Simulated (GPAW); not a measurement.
System: NaF, space group Fm-3m (No. 225).

Input of the run:
```
import spglib
from ase import Atoms
from ase.calculators.mixing import SumCalculator
from ase.eos import EquationOfState
from ase.io import Trajectory, read
from ase.units import GPa
from dftd3.ase import DFTD3
from gpaw import GPAW, PW, setup_paths

setup_paths.insert(0, '.')

atoms = read('NaF.cif')
cell, positions, numbers = spglib.find_primitive(
    (atoms.cell[:], atoms.get_scaled_positions(), atoms.numbers), symprec=1e-4)
atoms = Atoms(numbers, cell=cell, scaled_positions=positions, pbc=True)

traj = Trajectory('eos.traj', 'w')
volumes, energies = [], []
for x in [0.94, 0.96, 0.98, 1.0, 1.02, 1.04, 1.06]:
    a = atoms.copy()
    a.set_cell(atoms.cell * x**(1 / 3), scale_atoms=True)
    calc = GPAW(mode=PW(800),
                xc='GGA_X_B88+GGA_C_P86',
                kpts={'size': (8, 8, 8), 'gamma': True},
                occupations={'name': 'fermi-dirac', 'width': 0.05},
                nbands=15,
                convergence={'density': 1e-05, 'energy': 1e-05},
                maxiter=150,
                txt=f'eos-{x:.2f}.txt')
    a.calc = SumCalculator([calc, DFTD3(method='bp', damping='d3bj')])
    energies.append(a.get_potential_energy())
    volumes.append(a.get_volume())
    p = -a.get_stress()[:3].mean() / GPa
    calc.write(f'eos-{x:.2f}.gpw')
    traj.write(a)
    print(f'{x:.2f} {volumes[-1]:10.4f} A^3 {energies[-1]:14.6f} eV {p:9.3f} GPa', flush=True)

v0, e0, B = EquationOfState(volumes, energies, eos='birchmurnaghan').fit()
print(f'V0 = {v0:.4f} A^3, E0 = {e0:.6f} eV, B0 = {B / GPa:.2f} GPa')
```

Launched with:
```bash
gpaw-setup -f GGA_X_B88+GGA_C_P86 F Na
OMP_NUM_THREADS=1 python run.py
```

Method: PAW DFT in plane waves, on a grid or in atomic orbitals, no spin polarisation; energies at scaled volumes of the given cell, shape and fractions fixed, counted from the fit's minimum, third-order Birch-Murnaghan fit (GPAW 26.7.0). Level: BP86 with D3(BJ).

k mesh 8×8×8; occupations Fermi–Dirac; smearing width 0.05 eV; potentials PAW data sets made by gpaw setup for the functional; wave cutoff 800 eV; program settings basis pw.

Describe the result: the energy and pressure against volume. The volume takes the values 11.74, 11.99, 12.24, 12.49, 12.74, 12.99, 13.24 Å³/atom.

A third-order Birch–Murnaghan fit gives V0 = 11.80 Å³/atom, B0 = 59.4 GPa and B′ = 5.4. The energy rises from 0.08 meV/atom at volume 11.74 Å³/atom to 25.29 meV/atom at 13.24 Å³/atom. The pressure falls from −1.14 GPa at volume 11.74 Å³/atom to −6.23 GPa at 13.24 Å³/atom.

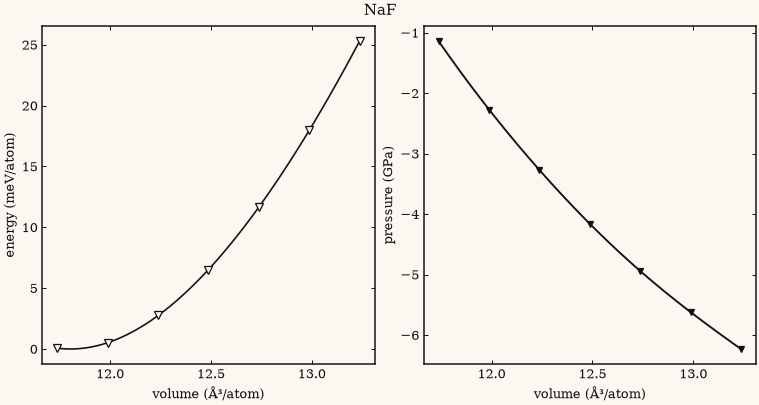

Keep in mind: the fit and the printed pressures don't fully agree, or the minimum lies near the end of the range.

Cost: the BP86+D3(BJ) equation of state behind this (2 atoms in its input) needed 95 s of wall time on one thread of Arm Neoverse V1. The host was shared with other jobs, which can slow a run.
